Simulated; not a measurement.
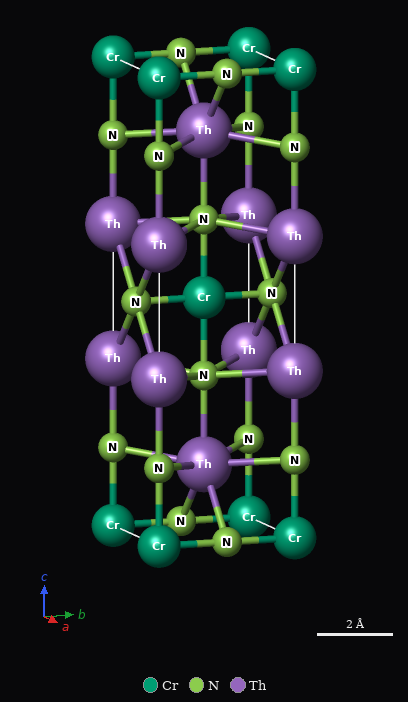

**Figure 1.** The input geometry (ball-and-stick view of the cell 2 times as large as that of the calculation, set on its symmetry axes, seen slightly off an axis).

**Th2CrN3: geometry relaxation (part 1 of 3)**

The run: geometry relaxation of Th2CrN3 (Immm, 6 atoms in the cell). Method and program: DFT r2SCAN, scalar-relativistic, plane waves, PAW, spin-polarised.

The structure derives from a Materials Project entry. It belongs to a series of runs on one base structure; here: volume 14.769 Å³/atom. Figures and captions count atoms from 1; the log counts them from 0 in places.

**Input**
```yaml
crystal:
  lattice:
    - [-1.7785298945, 1.9473696041, 6.3962893488]
    - [1.7785298945, -1.9473696041, 6.3962893488]
    - [1.7785298945, 1.9473696041, -6.3962893488]
  atoms:
    - { symbol: Cr, position: [0.0, 0.0, 0.0], spin: 2.45 }
    - { symbol: "N", position: [0.8334982527, 0.8334982527, 0.0] }
    - { symbol: "N", position: [0.1665017473, 0.1665017473, 0.0] }
    - { symbol: "N", position: [0.5, 0.0, 0.5] }
    - { symbol: Th, position: [0.3562557036, 0.3562557036, 0.0] }
    - { symbol: Th, position: [0.6437442964, 0.6437442964, 0.0] }
basis:
  ecutwfc: 500
  ecutrho_ratio: 4
kpoints:
  mp_grid: { grid: [10, 10, 10] }
hamiltonian:
  xc: r2scan
scf:
  occupations: { method: gaussian, width: 0.05 }
output:
  forces: true
  stress: true
  eigenvalues: true
  populations: true
magnetization:
  spin_polarized: true
relax:
  f_tol: 0.01
  max_steps: 40
  cell: { stress_tol: 0.1, fix: [volume] }
```

Hardware: 8 threads of Arm Neoverse V1, 24 GiB of memory available, shared host.

Launched with:
```bash
dft run input.yaml --threads 8 --pin off --max-ram 12288MiB --backend cpu --events-out ev --progress --plain --runs-dir out
```

**What the program printed**
```
basis.fft_grid_basis auto: the FFT boxes are laid along the combinations [[1, 0, 1], [0, 1, 1], [0, 0, 1]] of the cell's own vectors, 3.895, 3.557 and 6.919 Å long. The dense box has 30×27×54 points. Along the cell's own vectors, as sized, it would have 54×54×54, 3.60 times as many. Of the 8 symmetry operations that the crystal satisfies within crystal.symmetry.tolerance (time reversal apart; of a slab, those that keep its plane) the dense box along the cell's own vectors carries 8, and the one as laid loses 6 of those. basis.fft_grid_basis: typed keeps the cell's own vectors: state it where this run's energies or levels are differenced outside the engine with another run's, or held beside a run that keeps those vectors.
Th: projections on atomic orbitals take those of the free atom [Xe 4f14 5d10] 5f0 6s2 6p6 6d2 7s2, of charge +0.00 (hamiltonian.pseudopotentials.projection_atoms); the dataset's partial waves leave at most 9.8e-5 of an orbital's norm unspanned inside its sphere
Engine: dft, aarch64-unknown-linux-gnu
Pseudopotentials: kind: paw
Pseudopotential: Cr, paw, valence charge 14, recommended cutoff 500 eV (meta_gga), Cr.paw
Pseudopotential: N, paw, valence charge 5, recommended cutoff 500 eV (meta_gga), N.paw
Pseudopotential: Th, paw, valence charge 12, recommended cutoff 500 eV (meta_gga), Th.paw
Functional definition: r2SCAN
  parameter k0 = 0.174
  parameter k1 = 0.065
  parameter a1 = 4.9479
  exchange = r2scan_x(k0 = k0, k1 = k1, a1 = a1)
  correlation = r2scan_c
Crystal: 6 atoms, lattice volume = 88.613 Å³
Basis set: ecut = 500 eV, 2263 PW (Γ), FFT grids on a1+a3, a2+a3, a3, exchange–correlation on 120×108×216 points (64 copies of the dense FFT grid, shifted against one another)
Bands: 34, of which v1, the nominal top of the filled ones, is band 27 counted from 1 (26 counted from 0)
Symmetry: 8 space group operations
Space group: Immm (ITA 71), of the structure as read, at distance tolerance 4.5e-5 Å
Magnetic group: BNS 71.533 (UNI 631), of the structure as read, at distance tolerance 4.5e-5 Å
k-points: 171 of 1000
Non-local potential: Cr, projectors of the file, l = 0: 3, l = 1: 2, l = 2: 3, l = 3: 1
Non-local potential: N, projectors of the file, l = 0: 2, l = 1: 2, l = 2: 1
Non-local potential: Th, projectors of the file, l = 0: 3, l = 1: 2, l = 2: 2, l = 3: 3
PAW form: soft (Blöchl's): semilocal exchange-correlation on the pseudo side does not see the compensation charge
PAW frozen core: Cr, regenerated for the run's functional (the file was generated under x = pbe(κ = 0.804, μ = 0.2195149727645171), c = pbe(β = 0.06672455060314922))
PAW frozen core: N, regenerated for the run's functional (the file was generated under x = pbe(κ = 0.804, μ = 0.2195149727645171), c = pbe(β = 0.06672455060314922))
PAW frozen core: Th, regenerated for the run's functional (the file was generated under x = pbe(κ = 0.804, μ = 0.2195149727645171), c = pbe(β = 0.06672455060314922))
PAW one-centre angular grid: Cr, 590 points (default); XC on 160 Gauss nodes
PAW one-centre angular grid: N, 302 points (default); XC on 160 Gauss nodes
PAW one-centre angular grid: Th, 974 points (default); XC on 160 Gauss nodes
Initial density: superposition of atomic densities (chi_scale 0.1, normalization cell, long waves kept (reshape's long-wave potential 0.00 eV rms))
Starting moments: Σ|m| = 2.45 μB on 1 of 6 sites
Initial wavefunctions: pseudopotential atomic-orbital guess
Functional: x = r2scan, c = r2scan; τ floored in thin density (d = 2e-4 eV/Å³)
SCF iter   1: F=—  HF=-31034.843258 eV  |F-HF|=—  |Δ(HF+E_count)|=         —  Δρ=6.62e-2 (↑6.62e-2 ↓5.70e-2)  dr2=1.61e1  dr2_τ=2.28e-1  dr2_m=9.48e-2  M=2.408 μB ∫|m|=2.563 μB  β_m=1.00  ethr=3.10e-3  ⟨swp⟩=5.4  Hψ=44485  notcnv=0
Mixer restart at iter 1: flushing history
preconditioner: auto → Kerker (q_TF=auto, 2.504 Å⁻¹)  [metal: Δε(μ)=0.006 eV  Ē_g=12.253 eV  σ=0.050 eV  W_gap=0.07  n_scr=24 (ndim 8)  ℏωp=25.3 eV  f_vac=0.000  D(μ)=1.65/eV (n_scr^D=10)]
spin=Collinear: Kerker preconditioning applied to the charge; magnetization (m = ρ↑ − ρ↓) channel mixes plain (no charge-response kernel on spin).
SCF iter   2: F=—  HF=-31035.559037 eV  |F-HF|=—  |Δ(HF+E_count)|=   7.16e-1  Δρ=3.19e-2 (↑2.07e-2 ↓3.19e-2)  dr2=1.97e0  dr2_τ=2.02e-2  dr2_m=2.00e-1  M=2.507 μB ∫|m|=2.752 μB  β_m=1.00  ethr=3.10e-3  ⟨swp⟩=4.6  Hψ=29591  notcnv=0  defer=814  κ⁻¹=1.0e0(r=1)
SCF iter   3: F=—  HF=-31035.305450 eV  |F-HF|=—  |Δ(HF+E_count)|=   2.54e-1  Δρ=1.45e-2 (↑1.45e-2 ↓1.36e-2)  dr2=4.25e-1  dr2_τ=1.11e-2  dr2_m=7.55e-3  M=2.642 μB ∫|m|=2.888 μB  β_m=1.00  ethr=3.10e-3  ⟨swp⟩=3.3  Hψ=20891  notcnv=0  defer=812  κ⁻¹=4.6e-2(r=2)
SCF iter   4: F=—  HF=-31035.424256 eV  |F-HF|=—  |Δ(HF+E_count)|=   1.19e-1  Δρ=9.80e-3 (↑9.80e-3 ↓9.30e-3)  dr2=2.02e-1  dr2_τ=4.21e-3  dr2_m=1.20e-3  M=2.717 μB ∫|m|=2.964 μB  β_m=1.00  ethr=8.02e-4  ⟨swp⟩=3.5  Hψ=18109  notcnv=0  defer=818  κ⁻¹=3.2e-3(r=3)
SCF iter   5: F=—  HF=-31035.651082 eV  |F-HF|=—  |Δ(HF+E_count)|=         —  Δρ=5.49e-3 (↑5.49e-3 ↓3.21e-3)  dr2=8.49e-2  dr2_τ=4.98e-4  dr2_m=7.76e-3  M=2.869 μB ∫|m|=3.157 μB  β_m=1.00  ethr=3.82e-4  ⟨swp⟩=4.6  Hψ=25607  notcnv=0  defer=819
Mixer restart at iter 5: flushing history
SCF iter   6: F=—  HF=-31035.650411 eV  |F-HF|=—  |Δ(HF+E_count)|=   6.71e-4  Δρ=3.41e-3 (↑3.41e-3 ↓2.40e-3)  dr2=6.61e-2  dr2_τ=2.01e-4  dr2_m=9.30e-4  M=2.887 μB ∫|m|=3.197 μB  β_m=1.00  ethr=1.60e-4  ⟨swp⟩=2.1  Hψ=14008  notcnv=0  defer=820  κ⁻¹=1.0e0(r=1)
SCF iter   7: F=—  HF=-31035.645662 eV  |F-HF|=—  |Δ(HF+E_count)|=   4.75e-3  Δρ=1.70e-3 (↑1.70e-3 ↓1.70e-3)  dr2=1.52e-2  dr2_τ=7.91e-5  dr2_m=1.18e-3  M=2.896 μB ∫|m|=3.247 μB  β_m=1.00  ethr=1.25e-4  ⟨swp⟩=3.4  Hψ=17285  notcnv=0  defer=835  κ⁻¹=5.5e-2(r=2)
SCF iter   8: F=—  HF=-31035.647752 eV  |F-HF|=—  |Δ(HF+E_count)|=   2.09e-3  Δρ=1.08e-3 (↑1.08e-3 ↓9.53e-4)  dr2=4.73e-3  dr2_τ=3.74e-5  dr2_m=2.24e-5  M=2.873 μB ∫|m|=3.227 μB  β_m=1.00  ethr=2.87e-5  ⟨swp⟩=2.2  Hψ=22963  notcnv=0  defer=823  κ⁻¹=4.7e-3(r=3)
SCF iter   9: F=—  HF=-31035.651046 eV  |F-HF|=—  |Δ(HF+E_count)|=   3.29e-3  Δρ=5.01e-4 (↑5.01e-4 ↓3.51e-4)  dr2=6.70e-4  dr2_τ=9.37e-6  dr2_m=5.54e-5  M=2.862 μB ∫|m|=3.213 μB  β_m=1.00  ethr=8.93e-6  ⟨swp⟩=2.1  Hψ=22172  notcnv=0  defer=825  κ⁻¹=1.6e-3(r=4)
SCF iter  10: F=—  HF=-31035.651023 eV  |F-HF|=—  |Δ(HF+E_count)|=   2.33e-5  Δρ=2.56e-4 (↑2.23e-4 ↓2.56e-4)  dr2=2.02e-4  dr2_τ=3.19e-6  dr2_m=1.55e-6  M=2.856 μB ∫|m|=3.203 μB  β_m=1.00  ethr=1.26e-6  ⟨swp⟩=2.5  Hψ=18712  notcnv=0  defer=819  κ⁻¹=1.1e-3(r=5)
SCF iter  11: F=—  HF=-31035.650875 eV  |F-HF|=—  |Δ(HF+E_count)|=   1.48e-4  Δρ=1.76e-4 (↑1.76e-4 ↓1.53e-4)  dr2=4.99e-5  dr2_τ=1.31e-6  dr2_m=7.43e-7  M=2.857 μB ∫|m|=3.202 μB  β_m=1.00  ethr=3.82e-7  ⟨swp⟩=2.0  Hψ=20750  notcnv=0  defer=819  κ⁻¹=2.9e-4(r=6)
SCF iter  12: F=—  HF=-31035.651015 eV  |F-HF|=—  |Δ(HF+E_count)|=   1.40e-4  Δρ=8.72e-5 (↑8.72e-5 ↓7.07e-5)  dr2=1.61e-5  dr2_τ=2.38e-7  dr2_m=2.76e-7  M=2.858 μB ∫|m|=3.204 μB  β_m=1.00  ethr=9.42e-8  ⟨swp⟩=2.0  Hψ=20758  notcnv=0  defer=819  κ⁻¹=6.7e-5(r=7)
SCF iter  13: F=—  HF=-31035.651045 eV  |F-HF|=—  |Δ(HF+E_count)|=   2.98e-5  Δρ=5.20e-5 (↑5.20e-5 ↓4.71e-5)  dr2=7.31e-6  dr2_τ=6.83e-8  dr2_m=8.81e-8  M=2.858 μB ∫|m|=3.204 μB  β_m=1.00  ethr=3.04e-8  ⟨swp⟩=2.1  Hψ=15808  notcnv=0  defer=819  κ⁻¹=1.0e-5(r=8)
SCF iter  14: F=—  HF=-31035.651053 eV  |F-HF|=—  |Δ(HF+E_count)|=   7.96e-6  Δρ=2.67e-5 (↑2.67e-5 ↓2.42e-5)  dr2=1.59e-6  dr2_τ=2.09e-8  dr2_m=9.54e-8  M=2.858 μB ∫|m|=3.204 μB  β_m=1.00  ethr=1.38e-8  ⟨swp⟩=2.2  Hψ=17117  notcnv=0  defer=819  κ⁻¹=1.5e-6(r=8)
SCF iter  15: F=—  HF=-31035.651054 eV  |F-HF|=—  |Δ(HF+E_count)|=   4.92e-7  Δρ=2.53e-5 (↑2.53e-5 ↓9.96e-6)  dr2=9.56e-7  dr2_τ=1.02e-8  dr2_m=8.39e-8  M=2.858 μB ∫|m|=3.204 μB  β_m=1.00  ethr=2.99e-9  ⟨swp⟩=2.3  Hψ=20866  notcnv=0  defer=819  κ⁻¹=9.1e-6(r=8)
SCF iter  16: F=—  HF=-31035.651054 eV  |F-HF|=—  |Δ(HF+E_count)|=   7.76e-7  Δρ=8.45e-6 (↑8.45e-6 ↓3.81e-6)  dr2=1.01e-7  dr2_τ=1.33e-9  dr2_m=1.33e-8  M=2.858 μB ∫|m|=3.204 μB  β_m=1.00  ethr=1.80e-9  ⟨swp⟩=2.1  Hψ=15456  notcnv=0  defer=819  κ⁻¹=1.5e-5(r=8)
SCF iter  17: F=—  HF=-31035.651055 eV  |F-HF|=—  |Δ(HF+E_count)|=   8.44e-8  Δρ=2.71e-6 (↑2.71e-6 ↓2.47e-6)  dr2=1.18e-8  dr2_τ=2.63e-10  dr2_m=1.59e-10  M=2.858 μB ∫|m|=3.204 μB  β_m=1.00  ethr=1.91e-10  ⟨swp⟩=2.1  Hψ=20742  notcnv=0  defer=819  κ⁻¹=4.9e-6(r=8)
SCF iter  18: F=-31035.651055 eV  HF=-31035.651055 eV  |F-HF|=2.94e-8  |Δ(HF+E_count)|=   5.05e-8  Δρ=4.49e-6 (↑4.49e-6 ↓1.54e-6)  dr2=4.32e-8  dr2_τ=2.73e-10  dr2_m=2.74e-9  M=2.857 μB ∫|m|=3.204 μB  ethr=2.22e-11  ⟨swp⟩=12.4  Hψ=53852  notcnv=0
SCF 1 converged in 18 iterations: F = -31035.651055 eV  dr2 = 4.32e-8
  greatest PAW one-centre occupation: 1.000 electrons in one spin orbital (limit 2), on the Cr atom at site 0 (counted from 0), in its partial waves of l = 0
relax step   1: F+E_penalty+E_count = -31035.65105461 eV  Δ(F+E_penalty+E_count) = +0.000e0 eV  max|allowed force component| = 3.635e-2 eV/Å  Δτ_max = 0.0000 Å  P = -0.651 GPa  Ω = 88.613 Å³  fix = [volume]  reactions: volume -0.651 GPa  (18 SCF iters, dr2 threshold 1.00e-7 eV, accepted)
Basis set: ecut = 500 eV, 2271 PW (Γ), FFT grids on a1+a3, a2+a3, a3, exchange–correlation on 120×108×216 points (64 copies of the dense FFT grid, shifted against one another)
Initial density: handed on by an earlier stage of this run
Starting moments: Σ|m| = 2.45 μB on 1 of 6 sites; this step starts from the density that it was given
Initial wavefunctions: those handed on with the density
iter 1 solved again at ethr=2.04e-5 eV; its pass at ethr=3.10e-3 eV (dr2=1.08e-2 eV) is discarded
SCF iter   1: F=—  HF=-31035.642901 eV  |F-HF|=—  |Δ(HF+E_count)|=         —  Δρ=1.81e-3 (↑1.81e-3 ↓1.31e-3)  dr2=1.42e-2  dr2_τ=1.73e-3  dr2_m=6.10e-4  M=2.907 μB ∫|m|=3.247 μB  β_m=1.00  ethr=2.04e-5  ⟨swp⟩=2.4  Hψ=75944  notcnv=0
eigensolver tolerance schedule calibrated: the retry pair's looser diagonalisation under-reported the residual by θ = 0.24 (0.11/decade); ethr = c·dr2/N_el runs at the constant in force after the calibration composes with the one it found (an armed cap, an earlier calibration), c = 8.5e-2
preconditioner: auto → Kerker (q_TF=auto, 2.504 Å⁻¹)  [metal: Δε(μ)=0.006 eV  Ē_g=11.510 eV  σ=0.050 eV  W_gap=0.07  n_scr=24 (ndim 8)  ℏωp=25.3 eV  f_vac=0.000  D(μ)=1.70/eV (n_scr^D=10)]
spin=Collinear: Kerker preconditioning applied to the charge; magnetization (m = ρ↑ − ρ↓) channel mixes plain (no charge-response kernel on spin).
SCF iter   2: F=—  HF=-31035.646626 eV  |F-HF|=—  |Δ(HF+E_count)|=   3.73e-3  Δρ=8.55e-4 (↑8.11e-4 ↓8.55e-4)  dr2=5.57e-3  dr2_τ=2.08e-5  dr2_m=4.48e-5  M=2.902 μB ∫|m|=3.240 μB  β_m=1.00  ethr=2.04e-5  ⟨swp⟩=2.1  Hψ=18560  notcnv=0  defer=1  κ⁻¹=1.0e0(r=1)
SCF iter   3: F=—  HF=-31035.646642 eV  |F-HF|=—  |Δ(HF+E_count)|=   1.59e-5  Δρ=4.90e-4 (↑4.90e-4 ↓4.59e-4)  dr2=2.66e-3  dr2_τ=4.17e-6  dr2_m=5.77e-6  M=2.902 μB ∫|m|=3.239 μB  β_m=1.00  ethr=8.89e-6  ⟨swp⟩=1.5  Hψ=12294  notcnv=0  κ⁻¹=1.4e-1(r=2)
SCF iter   4: F=—  HF=-31035.646519 eV  |F-HF|=—  |Δ(HF+E_count)|=   1.22e-4  Δρ=3.15e-4 (↑3.15e-4 ↓3.01e-4)  dr2=1.02e-3  dr2_τ=3.03e-6  dr2_m=7.15e-6  M=2.902 μB ∫|m|=3.239 μB  β_m=1.00  ethr=4.24e-6  ⟨swp⟩=2.2  Hψ=14304  notcnv=0  defer=1  κ⁻¹=1.2e-2(r=3)
SCF iter   5: F=—  HF=-31035.646187 eV  |F-HF|=—  |Δ(HF+E_count)|=   3.32e-4  Δρ=2.22e-4 (↑2.22e-4 ↓2.20e-4)  dr2=1.37e-4  dr2_τ=1.62e-6  dr2_m=3.15e-7  M=2.900 μB ∫|m|=3.241 μB  β_m=1.00  ethr=1.62e-6  ⟨swp⟩=2.0  Hψ=17322  notcnv=0  defer=1  κ⁻¹=2.4e-3(r=4)
SCF iter   6: F=—  HF=-31035.646191 eV  |F-HF|=—  |Δ(HF+E_count)|=   3.91e-6  Δρ=1.66e-4 (↑1.66e-4 ↓1.56e-4)  dr2=4.07e-5  dr2_τ=7.45e-7  dr2_m=4.93e-7  M=2.899 μB ∫|m|=3.241 μB  β_m=1.00  ethr=2.19e-7  ⟨swp⟩=2.0  Hψ=15774  notcnv=0  defer=3  κ⁻¹=1.4e-3(r=5)
SCF iter   7: F=—  HF=-31035.646296 eV  |F-HF|=—  |Δ(HF+E_count)|=   1.05e-4  Δρ=9.63e-5 (↑9.63e-5 ↓6.74e-5)  dr2=1.88e-5  dr2_τ=1.89e-7  dr2_m=4.42e-7  M=2.898 μB ∫|m|=3.239 μB  β_m=1.00  ethr=6.49e-8  ⟨swp⟩=2.0  Hψ=20521  notcnv=0  defer=2  κ⁻¹=2.3e-4(r=6)
SCF iter   8: F=—  HF=-31035.646338 eV  |F-HF|=—  |Δ(HF+E_count)|=   4.18e-5  Δρ=5.75e-5 (↑5.75e-5 ↓4.17e-5)  dr2=1.01e-5  dr2_τ=5.10e-8  dr2_m=1.02e-7  M=2.897 μB ∫|m|=3.238 μB  β_m=1.00  ethr=3.00e-8  ⟨swp⟩=2.0  Hψ=19797  notcnv=0  defer=2  κ⁻¹=8.9e-5(r=7)
SCF iter   9: F=—  HF=-31035.646359 eV  |F-HF|=—  |Δ(HF+E_count)|=   2.06e-5  Δρ=2.64e-5 (↑2.19e-5 ↓2.64e-5)  dr2=2.27e-6  dr2_τ=2.35e-8  dr2_m=6.85e-8  M=2.896 μB ∫|m|=3.237 μB  β_m=1.00  ethr=1.62e-8  ⟨swp⟩=2.1  Hψ=20768  notcnv=0  defer=2  κ⁻¹=3.3e-5(r=8)
SCF iter  10: F=—  HF=-31035.646360 eV  |F-HF|=—  |Δ(HF+E_count)|=   1.09e-6  Δρ=1.31e-5 (↑1.31e-5 ↓1.27e-5)  dr2=3.65e-7  dr2_τ=8.35e-9  dr2_m=4.21e-9  M=2.896 μB ∫|m|=3.236 μB  β_m=1.00  ethr=3.63e-9  ⟨swp⟩=2.2  Hψ=20803  notcnv=0  defer=2  κ⁻¹=1.4e-5(r=8)
SCF iter  11: F=—  HF=-31035.646360 eV  |F-HF|=—  |Δ(HF+E_count)|=   7.50e-8  Δρ=5.89e-6 (↑5.83e-6 ↓5.89e-6)  dr2=6.03e-8  dr2_τ=1.52e-9  dr2_m=4.50e-9  M=2.896 μB ∫|m|=3.236 μB  β_m=1.00  ethr=5.83e-10  ⟨swp⟩=2.0  Hψ=20543  notcnv=0  defer=2  κ⁻¹=1.1e-5(r=8)
SCF iter  12: F=—  HF=-31035.646360 eV  |F-HF|=—  |Δ(HF+E_count)|=   1.83e-7  Δρ=2.47e-6 (↑2.47e-6 ↓2.09e-6)  dr2=1.35e-8  dr2_τ=2.09e-10  dr2_m=5.35e-10  M=2.896 μB ∫|m|=3.236 μB  β_m=1.00  ethr=9.62e-11  ⟨swp⟩=2.0  Hψ=20716  notcnv=0  defer=2  κ⁻¹=4.1e-6(r=8)
SCF iter  13: F=-31035.646360 eV  HF=-31035.646360 eV  |F-HF|=8.21e-8  |Δ(HF+E_count)|=   8.55e-8  Δρ=6.42e-6 (↑6.42e-6 ↓2.06e-6)  dr2=9.47e-8  dr2_τ=5.86e-10  dr2_m=5.08e-9  M=2.896 μB ∫|m|=3.236 μB  ethr=2.16e-11  ⟨swp⟩=2.1  Hψ=37533  notcnv=0
the search or the solves at the SCF's close seem to have found levels that the self-consistency loop had missed (the run counts 1). By its estimate they hold under 1e-12 electrons; where the run keeps them, the occupations were computed again with them
SCF 2 converged in 13 iterations: F = -31035.646360 eV  dr2 = 9.47e-8
[... from here on the iterations of each SCF are left out, up to the last one ...]
relax step   2: F+E_penalty+E_count = -31035.64635991 eV  Δ(F+E_penalty+E_count) = +4.695e-3 eV  max|allowed force component| = 2.792e-1 eV/Å  Δτ_max = 0.0137 Å  P = -0.306 GPa  Ω = 88.613 Å³  energy of the carried Pulay correction = -2.838e-17 eV  fix = [volume]  (13 SCF iters, dr2 threshold 3.39e-7 eV, rejected (line search))
preconditioner: auto → Kerker (q_TF=auto, 2.504 Å⁻¹)  [metal: Δε(μ)=0.004 eV  Ē_g=11.513 eV  σ=0.050 eV  W_gap=0.04  n_scr=24 (ndim 8)  ℏωp=25.3 eV  f_vac=0.000  D(μ)=1.68/eV (n_scr^D=10)]
spin=Collinear: Kerker preconditioning applied to the charge; magnetization (m = ρ↑ − ρ↓) channel mixes plain (no charge-response kernel on spin).
the search or the solves at the SCF's close seem to have found levels that the self-consistency loop had missed (the run counts 1). By its estimate they hold under 1e-12 electrons; where the run keeps them, the occupations were computed again with them
SCF 3 converged in 16 iterations: F = -31035.651414 eV  dr2 = 5.86e-11
relax step   3: F+E_penalty+E_count = -31035.65141413 eV  Δ(F+E_penalty+E_count) = -3.595e-4 eV  max|allowed force component| = 2.643e-2 eV/Å  Δτ_max = 0.0022 Å  P = -0.577 GPa  Ω = 88.613 Å³  energy of the carried Pulay correction = +1.419e-17 eV  fix = [volume]  reactions: volume -0.577 GPa  (16 SCF iters, accepted)
preconditioner: auto → Kerker (q_TF=auto, 2.504 Å⁻¹)  [metal: Δε(μ)=0.005 eV  Ē_g=11.510 eV  σ=0.050 eV  W_gap=0.06  n_scr=24 (ndim 8)  ℏωp=25.3 eV  f_vac=0.000  D(μ)=1.69/eV (n_scr^D=10)]
spin=Collinear: Kerker preconditioning applied to the charge; magnetization (m = ρ↑ − ρ↓) channel mixes plain (no charge-response kernel on spin).
SCF 4 converged in 9 iterations: F = -31035.651465 eV  dr2 = 2.83e-8
```

Run time: the r2SCAN fixed-volume relaxation behind this (6 atoms in its input) took 2.9 min on 8 threads of Arm Neoverse V1. The machine was shared, and the program was a development build.
